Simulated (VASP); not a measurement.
The system is CdF2, space group Fm-3m.

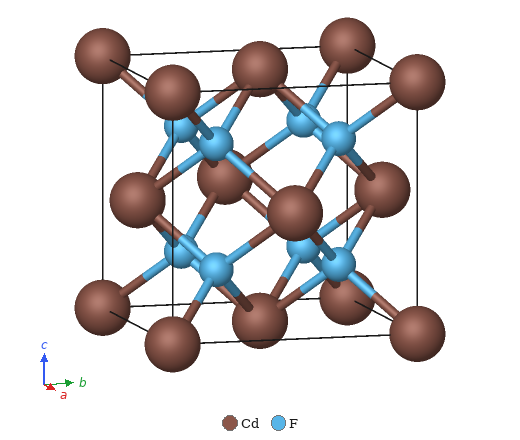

The structure (cadmium brown, fluorine blue). Some periodic images of atoms are drawn too.

```
Cd F
1.0
     0.00000    2.69400    2.69400
     2.69400    0.00000    2.69400
     2.69400    2.69400    0.00000
Cd F
1 2
Direct
  0.00000 0.00000 0.00000
  0.75000 0.75000 0.75000
  0.25000 0.25000 0.25000
```

Method: PBE; plane waves and PAW (Cd, F) (VASP 6.6.1). Run with PAW datasets (Cd, F), PAW release PBE 64, 10×10×10 k-mesh, ENCUT 520 eV, ISMEAR 0, SIGMA 0.05 eV. Independent particles: no excitons, no quasiparticle shift.

Q: Give the real dielectric function against photon energy at this level of theory.

Below the first absorption Re ε rises steadily from its static value, 2.72 (n = √ε = 1.65), as the Kramers-Kronig relation demands.

Real dielectric function, xx against photon energy:

| photon energy (eV) | real dielectric function, xx |
| --- | --- |
| 0 | 2.72 |
| 1 | 2.74 |
| 2 | 2.82 |
| 3 | 3.00 |
| 4 | 3.39 |
| 5 | 3.07 |
| 6 | 2.83 |
| 7 | 2.60 |
| 8 | 2.31 |
| 9 | 2.55 |
| 10 | 2.75 |
| 11 | 1.48 |
| 12 | 2.33 |
| 13 | 1.82 |
| 14 | 1.09 |
| 15 | 0.220 |
| 16 | 0.585 |
| 17 | 0.855 |
| 18 | 0.702 |
| 19 | 0.758 |
| 20 | 1.09 |
| 21 | 0.836 |
| 22 | 0.795 |
| 23 | 0.983 |
| 24 | 0.733 |

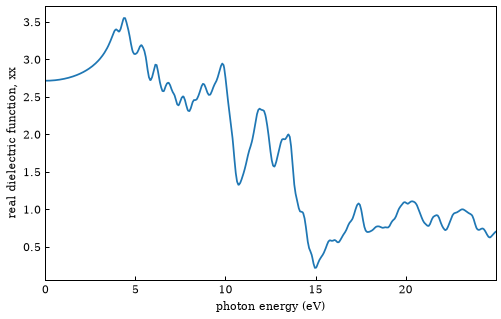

Real dielectric function, xx, plotted against photon energy.

Measured cost: 19 s on 4 MPI ranks of AMD EPYC 7R43 (Zen 3), shared host (VASP, SCF and optical response, PBE, CdF2, 3 atoms, k-mesh 10×10×10, cutoff 520 eV).

[Lines on the potential files, build, host, timing and source positions are cut from VASP's logs without a mark.]

[Logs are printed without paths, hosts, clocks, repeated set-up lines and the standing remarks that a program may print on its own settings, such as how far it seeks lower states.]

[Hosts, paths, dates, database ids (printed as entryN), source tags and the programs' standing remarks are cut or masked in the printed files.]
